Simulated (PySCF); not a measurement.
## Energy and gradient calculation of C₂H₈AlBO

C₂H₈AlBO, SMILES [BH2][AlH][CH2]OC, computed with PBE0/def2-SVP, RKS (PySCF 2.14.0).

The geometry comes from this level: PBE0-D4/def2-TZVP. Figures and captions count atoms from 1; the log counts them from 0 in places.

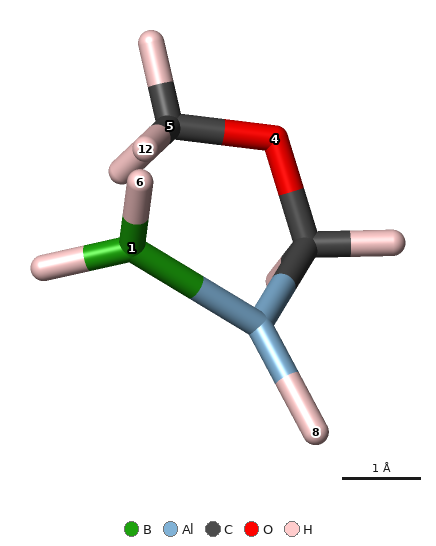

Fig. 1: The structure (stick view, seen at a tilt; atoms are numbered from 1 in the order of the input). Sticks mark near contacts.

The input (calc.py)
```python
import pyscf.grad
from pyscf import gto, dft

system = gto.Mole()
system.atom = '''
B   -1.615300   0.918800  -0.336300
Al  -0.756000   0.244500   1.450000
C    1.035900  -0.560900   1.048800
O    1.571400  -0.101600  -0.193400
C    0.715400  -0.245100  -1.257100
H   -1.440200   2.024500  -0.774500
H   -2.329400   0.213700  -0.997800
H   -1.281400   0.204100   2.952400
H    0.965200  -1.662900   1.033700
H    1.787900  -0.320400   1.805300
H    1.236800   0.041200  -2.171800
H   -0.169000   0.465100  -1.190000
H    0.299100  -1.255700  -1.354500
'''
system.basis = 'def2-svp'
system.max_memory = 1860
system.verbose = 4
system.build()

myscf = dft.RKS(system)
myscf.xc = 'pbe0'
myscf.conv_tol = 1e-10
myscf.grids.level = 5
myscf.kernel()
if not myscf.converged:
    myscf = myscf.newton().run(myscf.mo_coeff, myscf.mo_occ)

etot = myscf.e_tot
print('E(%s) = %.9f' % ('PBE0', etot))
grad = myscf.Gradients().kernel()
myscf.analyze()
```

Launch command:
```bash
OMP_NUM_THREADS=1 python calc.py
```

Output
```
PySCF version 2.14.0

[INPUT] num. atoms = 13
[INPUT] num. electrons = 46
[INPUT] charge = 0
[INPUT] spin (= nelec alpha-beta = 2S) = 0
[INPUT] symmetry False subgroup None
[INPUT] Mole.unit = angstrom
[INPUT] Symbol           X                Y                Z      unit          X                Y                Z       unit  Magmom
[INPUT]  1 B     -1.615300000000   0.918800000000  -0.336300000000 AA   -3.052474609010   1.736280363250  -0.635514895691 Bohr   0.0
[INPUT]  2 Al    -0.756000000000   0.244500000000   1.450000000000 AA   -1.428632950171   0.462038037456   2.740102880619 Bohr   0.0
[INPUT]  3 C      1.035900000000  -0.560900000000   1.048800000000 AA    1.957567292437  -1.059947383269   1.981944759444 Bohr   0.0
[INPUT]  4 O      1.571400000000  -0.101600000000  -0.193400000000 AA    2.969515632142  -0.191996174256  -0.365473032491 Bohr   0.0
[INPUT]  5 C      0.715400000000  -0.245100000000  -1.257100000000 AA    1.351910069514  -0.463171873131  -2.375574711191 Bohr   0.0
[INPUT]  6 H     -1.440200000000   2.024500000000  -0.774500000000 AA   -2.721583564599   3.825750539182  -1.463592883476 Bohr   0.0
[INPUT]  7 H     -2.329400000000   0.213700000000  -0.997800000000 AA   -4.401928034562   0.403834472820  -1.885568727091 Bohr   0.0
[INPUT]  8 H     -1.281400000000   0.204100000000   2.952400000000 AA   -2.421495056018   0.385693102024   5.579227410166 Bohr   0.0
[INPUT]  9 H      0.965200000000  -1.662900000000   1.033700000000 AA    1.823963655430  -3.142425572539   1.953409894963 Bohr   0.0
[INPUT] 10 H      1.787900000000  -0.320400000000   1.805300000000 AA    3.378641338110  -0.605468250311   3.411522572677 Bohr   0.0
[INPUT] 11 H      1.236800000000   0.041200000000  -2.171800000000 AA    2.337213270862   0.077856716332  -4.104107197330 Bohr   0.0
[INPUT] 12 H     -0.169000000000   0.465100000000  -1.190000000000 AA   -0.319363715051   0.878911620535  -2.248774088232 Bohr   0.0
[INPUT] 13 H      0.299100000000  -1.255700000000  -1.354500000000 AA    0.565217083857  -2.372929094616  -2.559634035723 Bohr   0.0

nuclear repulsion = 204.327459594505
number of shells = 56
number of NR pGTOs = 188
number of NR cGTOs = 114
basis = def2-svp
ecp = {}

******** <class 'pyscf.dft.rks.RKS'> ********
method = RKS
initial guess = minao
damping factor = 0
level_shift factor = 0
DIIS = <class 'pyscf.scf.diis.CDIIS'>
diis_start_cycle = 1
diis_space = 8
diis_damp = 0
SCF conv_tol = 1e-10
SCF conv_tol_grad = None
SCF max_cycles = 50
direct_scf = True
direct_scf_tol = 1e-13
XC library pyscf.dft.libxc version 7.0.0
    S. Lehtola, C. Steigemann, M. J.T. Oliveira, and M. A.L. Marques.,  SoftwareX 7, 1–5 (2018)
XC functionals = pbe0
radial grids:
    Treutler-Ahlrichs [JCP 102, 346 (1995); DOI:10.1063/1.469408] (M4) radial grids

becke partition: Becke, JCP 88, 2547 (1988); DOI:10.1063/1.454033
pruning grids: <function nwchem_prune>
grids dens level: 5
symmetrized grids: False
atomic radii adjust function: <function treutler_atomic_radii_adjust>
small_rho_cutoff = 0
Set gradient conv threshold to 1e-05
Initial guess from minao.
tot grids = 403464
init E= -423.0527191897
  HOMO = -0.27692313344855  LUMO = -0.131017910903937  gap/eV = 3.97028
cycle= 1 E= -422.839172614037  delta_E= 0.214  |g|= 0.497  |ddm|= 3.43
  HOMO = -0.167593956375667  LUMO = -0.0449693621677256  gap/eV = 3.33679
cycle= 2 E= -422.776130370081  delta_E= 0.063  |g|= 0.764  |ddm|= 1.31
  HOMO = -0.239943023245507  LUMO = -0.0453491106087177  gap/eV = 5.29517
cycle= 3 E= -422.891964174699  delta_E= -0.116  |g|= 0.0866  |ddm|= 0.879
  HOMO = -0.244940045444601  LUMO = -0.0602129087849175  gap/eV = 5.02668
cycle= 4 E= -422.893836734979  delta_E= -0.00187  |g|= 0.0267  |ddm|= 0.136
  HOMO = -0.243654040087958  LUMO = -0.0556639288741283  gap/eV = 5.11547
cycle= 5 E= -422.894090155268  delta_E= -0.000253  |g|= 0.00753  |ddm|= 0.0405
  HOMO = -0.243799514558968  LUMO = -0.0557373447305647  gap/eV = 5.11743
cycle= 6 E= -422.894105474747  delta_E= -1.53e-05  |g|= 0.00182  |ddm|= 0.00891
  HOMO = -0.243914652256855  LUMO = -0.0559251800936287  gap/eV = 5.11545
cycle= 7 E= -422.894106374575  delta_E= -9e-07  |g|= 0.000357  |ddm|= 0.00248
  HOMO = -0.243860390914543  LUMO = -0.0558618159400588  gap/eV = 5.11570
cycle= 8 E= -422.894106416344  delta_E= -4.18e-08  |g|= 9.52e-05  |ddm|= 0.000605
  HOMO = -0.243868761446513  LUMO = -0.0558692788589581  gap/eV = 5.11573
cycle= 9 E= -422.894106419512  delta_E= -3.17e-09  |g|= 1.86e-05  |ddm|= 0.000182
  HOMO = -0.243867301891093  LUMO = -0.0558707926178377  gap/eV = 5.11565
cycle= 10 E= -422.894106419631  delta_E= -1.19e-10  |g|= 9.23e-06  |ddm|= 4.56e-05
  HOMO = -0.243867696605617  LUMO = -0.0558702130245035  gap/eV = 5.11567
cycle= 11 E= -422.894106419657  delta_E= -2.58e-11  |g|= 2.52e-06  |ddm|= 1.25e-05
  HOMO = -0.243867483152561  LUMO = -0.0558704943903598  gap/eV = 5.11566
```

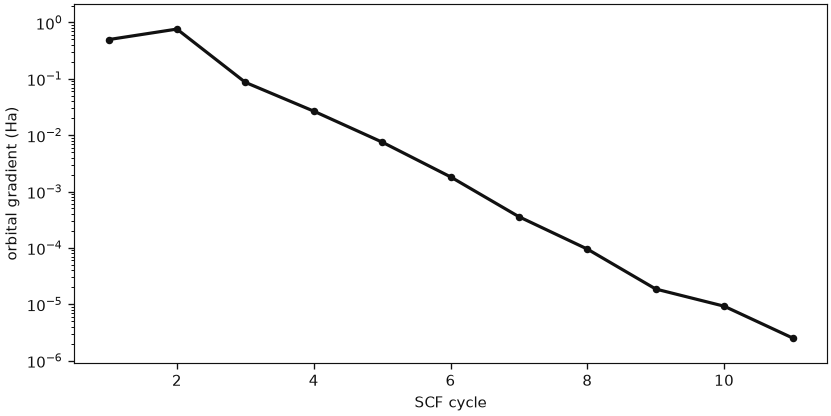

Fig. 2: Convergence of the self-consistent field: orbital gradient against the SCF cycle. The residual falls almost steadily, with no more than small rises.

```
Extra cycle  E= -422.894106419656  delta_E= 3.41e-13  |g|= 2.97e-06  |ddm|= 6.58e-06
converged SCF energy = -422.894106419656
E(PBE0) = -422.894106420

******** <class 'pyscf.grad.rks.Gradients'> for <class 'pyscf.dft.rks.RKS'> ********
unit = Eh/Bohr
grid_response = False
--------------- RKS gradients ---------------
         x                y                z
0 B    -0.0026735884     0.0020602667    -0.0041811339
1 Al     0.0012968813    -0.0013021968    -0.0006424763
2 C    -0.0001017766    -0.0046645194     0.0074748278
3 O     0.0048224764     0.0011700647    -0.0003786980
4 C    -0.0072790321    -0.0015515759    -0.0079351014
5 H    -0.0007975241    -0.0054742021     0.0017992110
6 H     0.0037319501     0.0034674230     0.0030428357
7 H     0.0001292631     0.0001389148    -0.0008833621
8 H     0.0002410804     0.0056867373    -0.0006652954
9 H    -0.0037454925    -0.0006801417    -0.0046148852
10 H    -0.0021001769    -0.0014520007     0.0052519690
11 H     0.0039211428    -0.0028007574     0.0004265403
12 H     0.0025572900     0.0054012525     0.0013077876
----------------------------------------------
**** SCF Summaries ****
Total Energy =                        -422.894106419656282
Nuclear Repulsion Energy =             204.327459594504859
One-electron Energy =                 -986.774673851480202
Two-electron Energy =                  359.553107837319089
Two-electron Coulomb Energy =          404.308446432928179
DFT Exchange-Correlation Energy =      -44.755338595609075
HOMO-LUMO gap [eV] =                     5.115658631805855
**** MO energy ****
MO #1   energy= -56.1252582147902  occ= 2
MO #2   energy= -19.2288198457256  occ= 2
MO #3   energy= -10.3014743142159  occ= 2
MO #4   energy= -10.2600377115122  occ= 2
MO #5   energy= -6.78553747363803  occ= 2
MO #6   energy= -4.16250995769582  occ= 2
MO #7   energy= -2.70013166531901  occ= 2
MO #8   energy= -2.69181301025276  occ= 2
MO #9   energy= -2.69082622417756  occ= 2
MO #10  energy= -1.06957325011982  occ= 2
MO #11  energy= -0.746500016584833 occ= 2
MO #12  energy= -0.651858511841323 occ= 2
MO #13  energy= -0.536880938815821 occ= 2
MO #14  energy= -0.502167643986064 occ= 2
MO #15  energy= -0.496335909141175 occ= 2
MO #16  energy= -0.465437331429538 occ= 2
MO #17  energy= -0.410116612584801 occ= 2
MO #18  energy= -0.393797488716293 occ= 2
MO #19  energy= -0.35746439477278  occ= 2
MO #20  energy= -0.347879087574111 occ= 2
MO #21  energy= -0.317618258517075 occ= 2
MO #22  energy= -0.277893967503614 occ= 2
MO #23  energy= -0.243867483152561 occ= 2
MO #24  energy= -0.0558704943903598 occ= 0
MO #25  energy= -0.0433509537253762 occ= 0
MO #26  energy= 0.039899233935917  occ= 0
MO #27  energy= 0.0634977725374082 occ= 0
MO #28  energy= 0.0900848769370879 occ= 0
MO #29  energy= 0.110777224026394  occ= 0
MO #30  energy= 0.11731728074743   occ= 0
MO #31  energy= 0.132702408844938  occ= 0
MO #32  energy= 0.146917825772718  occ= 0
MO #33  energy= 0.150482695645571  occ= 0
MO #34  energy= 0.164041215139408  occ= 0
MO #35  energy= 0.184428818312837  occ= 0
MO #36  energy= 0.215682737158233  occ= 0
MO #37  energy= 0.225064799147865  occ= 0
MO #38  energy= 0.26053761155775   occ= 0
MO #39  energy= 0.26837498777989   occ= 0
MO #40  energy= 0.302855441814176  occ= 0
MO #41  energy= 0.351443665381592  occ= 0
MO #42  energy= 0.356392608960346  occ= 0
MO #43  energy= 0.380509152958311  occ= 0
MO #44  energy= 0.397692491294537  occ= 0
MO #45  energy= 0.417763591333144  occ= 0
MO #46  energy= 0.450422201558685  occ= 0
MO #47  energy= 0.477829380291665  occ= 0
MO #48  energy= 0.492561325829222  occ= 0
MO #49  energy= 0.516299459505852  occ= 0
MO #50  energy= 0.537344348023246  occ= 0
MO #51  energy= 0.545845880697708  occ= 0
MO #52  energy= 0.579743203527934  occ= 0
MO #53  energy= 0.616721588646263  occ= 0
MO #54  energy= 0.641766029416591  occ= 0
MO #55  energy= 0.656288293756025  occ= 0
MO #56  energy= 0.66266672456538   occ= 0
MO #57  energy= 0.666038812330308  occ= 0
MO #58  energy= 0.693434405573901  occ= 0
MO #59  energy= 0.705410079194663  occ= 0
MO #60  energy= 0.723783870196554  occ= 0
MO #61  energy= 0.728809185698288  occ= 0
MO #62  energy= 0.760456156368612  occ= 0
MO #63  energy= 0.777924536952056  occ= 0
MO #64  energy= 0.803724527548839  occ= 0
MO #65  energy= 0.856419366116859  occ= 0
MO #66  energy= 0.961582589655352  occ= 0
MO #67  energy= 1.0185602865081    occ= 0
MO #68  energy= 1.05170115129128   occ= 0
MO #69  energy= 1.07538232608836   occ= 0
MO #70  energy= 1.15562549604504   occ= 0
MO #71  energy= 1.21197741552441   occ= 0
MO #72  energy= 1.27852752012063   occ= 0
MO #73  energy= 1.30121973427977   occ= 0
MO #74  energy= 1.36076872560103   occ= 0
MO #75  energy= 1.38747260965109   occ= 0
MO #76  energy= 1.42184317766723   occ= 0
MO #77  energy= 1.43716358221746   occ= 0
MO #78  energy= 1.52745027839527   occ= 0
MO #79  energy= 1.55846557704976   occ= 0
MO #80  energy= 1.58017589884688   occ= 0
MO #81  energy= 1.62098160622207   occ= 0
MO #82  energy= 1.65248902522693   occ= 0
MO #83  energy= 1.69756808674898   occ= 0
MO #84  energy= 1.73596416062797   occ= 0
MO #85  energy= 1.75008454811342   occ= 0
MO #86  energy= 1.77628273611038   occ= 0
MO #87  energy= 1.80250779305702   occ= 0
MO #88  energy= 1.84050010961005   occ= 0
MO #89  energy= 1.84537137832134   occ= 0
MO #90  energy= 1.86885939679097   occ= 0
MO #91  energy= 1.90041877838576   occ= 0
MO #92  energy= 1.91165201055386   occ= 0
MO #93  energy= 1.94757673129701   occ= 0
MO #94  energy= 1.99303905571667   occ= 0
MO #95  energy= 2.07819456643911   occ= 0
MO #96  energy= 2.11606678099416   occ= 0
MO #97  energy= 2.14979127816417   occ= 0
MO #98  energy= 2.17214498723907   occ= 0
MO #99  energy= 2.27442499221891   occ= 0
MO #100 energy= 2.32315036479231   occ= 0
MO #101 energy= 2.37326512729857   occ= 0
MO #102 energy= 2.40746725948427   occ= 0
MO #103 energy= 2.53355930409474   occ= 0
MO #104 energy= 2.59299364758731   occ= 0
MO #105 energy= 2.6978428141901    occ= 0
MO #106 energy= 2.73111646776456   occ= 0
MO #107 energy= 2.81124038308656   occ= 0
MO #108 energy= 2.83176034021301   occ= 0
MO #109 energy= 2.9134307768003    occ= 0
MO #110 energy= 2.94923563259035   occ= 0
MO #111 energy= 3.11570563361284   occ= 0
MO #112 energy= 3.14084463875055   occ= 0
MO #113 energy= 3.32841846287988   occ= 0
MO #114 energy= 3.51373555447395   occ= 0
 ** Mulliken pop on meta-lowdin orthogonal AOs  **
 ** Mulliken pop  **
pop of  0 B 1s            1.99973
pop of  0 B 2s            0.98782
pop of  0 B 3s            0.00185
pop of  0 B 2px           0.46027
pop of  0 B 2py           0.93165
pop of  0 B 2pz           0.95654
pop of  0 B 3px           0.00262
pop of  0 B 3py           0.00266
pop of  0 B 3pz           0.00237
pop of  0 B 3dxy          0.00055
pop of  0 B 3dyz          0.00085
pop of  0 B 3dz^2         0.00032
pop of  0 B 3dxz          0.00068
pop of  0 B 3dx2-y2       0.00037
pop of  1 Al 1s           1.99999
pop of  1 Al 2s           1.99976
pop of  1 Al 3s           0.97636
pop of  1 Al 4s           0.00635
pop of  1 Al 2px          1.99982
pop of  1 Al 2py          1.99979
pop of  1 Al 2pz          1.99984
pop of  1 Al 3px          0.50216
pop of  1 Al 3py          0.18286
pop of  1 Al 3pz          0.75975
pop of  1 Al 4px          0.00852
pop of  1 Al 4py          0.00283
pop of  1 Al 4pz          0.00756
pop of  1 Al 3dxy         0.00231
pop of  1 Al 3dyz         0.00113
pop of  1 Al 3dz^2        0.00456
pop of  1 Al 3dxz         0.00370
pop of  1 Al 3dx2-y2      0.00213
pop of  2 C 1s            1.99987
pop of  2 C 2s            1.05398
pop of  2 C 3s            0.00375
pop of  2 C 2px           1.22570
pop of  2 C 2py           1.10491
pop of  2 C 2pz           0.85067
pop of  2 C 3px           0.00390
pop of  2 C 3py           0.00312
pop of  2 C 3pz           0.00378
pop of  2 C 3dxy          0.00042
pop of  2 C 3dyz          0.00151
pop of  2 C 3dz^2         0.00190
pop of  2 C 3dxz          0.00205
pop of  2 C 3dx2-y2       0.00127
pop of  3 O 1s            1.99993
pop of  3 O 2s            1.59195
pop of  3 O 3s            0.00387
pop of  3 O 2px           1.65155
pop of  3 O 2py           1.83480
pop of  3 O 2pz           1.25984
pop of  3 O 3px           0.00229
pop of  3 O 3py           0.00373
pop of  3 O 3pz           0.00492
pop of  3 O 3dxy          0.00129
pop of  3 O 3dyz          0.00055
pop of  3 O 3dz^2         0.00063
pop of  3 O 3dxz          0.00227
pop of  3 O 3dx2-y2       0.00137
pop of  4 C 1s            1.99986
pop of  4 C 2s            0.99670
pop of  4 C 3s            0.00543
pop of  4 C 2px           0.95489
pop of  4 C 2py           1.09326
pop of  4 C 2pz           0.94452
pop of  4 C 3px           0.00799
pop of  4 C 3py           0.00666
pop of  4 C 3pz           0.00566
pop of  4 C 3dxy          0.00176
pop of  4 C 3dyz          0.00147
pop of  4 C 3dz^2         0.00220
pop of  4 C 3dxz          0.00261
pop of  4 C 3dx2-y2       0.00118
pop of  5 H 1s            0.96346
pop of  5 H 2s            0.00468
pop of  5 H 2px           0.00006
pop of  5 H 2py           0.00125
pop of  5 H 2pz           0.00024
pop of  6 H 1s            0.96868
pop of  6 H 2s            0.00460
pop of  6 H 2px           0.00055
pop of  6 H 2py           0.00047
pop of  6 H 2pz           0.00049
pop of  7 H 1s            1.12835
pop of  7 H 2s            0.00097
pop of  7 H 2px           0.00028
pop of  7 H 2py           0.00001
pop of  7 H 2pz           0.00211
pop of  8 H 1s            0.90042
pop of  8 H 2s            0.00679
pop of  8 H 2px           0.00028
pop of  8 H 2py           0.00118
pop of  8 H 2pz           0.00015
pop of  9 H 1s            0.87307
pop of  9 H 2s            0.00788
pop of  9 H 2px           0.00071
pop of  9 H 2py           0.00020
pop of  9 H 2pz           0.00055
pop of  10 H 1s           0.86406
pop of  10 H 2s           0.01000
pop of  10 H 2px          0.00042
pop of  10 H 2py          0.00015
pop of  10 H 2pz          0.00089
pop of  11 H 1s           0.89202
pop of  11 H 2s           0.00584
pop of  11 H 2px          0.00037
pop of  11 H 2py          0.00074
pop of  11 H 2pz          0.00045
pop of  12 H 1s           0.90007
pop of  12 H 2s           0.00831
pop of  12 H 2px          0.00026
pop of  12 H 2py          0.00118
pop of  12 H 2pz          0.00013
 ** Mulliken atomic charges  **
charge of    0B =     -0.34828
charge of    1Al =      0.54058
charge of    2C =     -0.25682
charge of    3O =     -0.35899
charge of    4C =     -0.02419
charge of    5H =      0.03031
charge of    6H =      0.02520
charge of    7H =     -0.13172
charge of    8H =      0.09118
charge of    9H =      0.11759
charge of   10H =      0.12449
charge of   11H =      0.10059
charge of   12H =      0.09006
Dipole moment(X, Y, Z, Debye):  0.23010, -0.97258, -0.31693
```

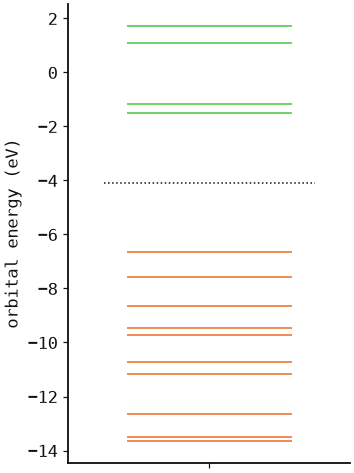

Fig. 3: Orbital energies near the frontier; the dotted line parts filled from empty levels, and levels within 0.02 eV of each other stand side by side. Highest filled −6.64 eV, lowest empty −1.52 eV, 5.12 eV apart.

Key numbers

```tsv
quantity	value
outcome	converged
total energy	−422.894106 hartree
basis functions	114
largest force	0.559 eV/Å
HOMO	−6.64 eV
LUMO	−1.52 eV
dipole moment	1.05 D
hardware	1 thread of Intel Xeon @ 2.70GHz, 189 GiB of memory available, shared host
wall time	68 s
peak memory	1.2 GiB
```
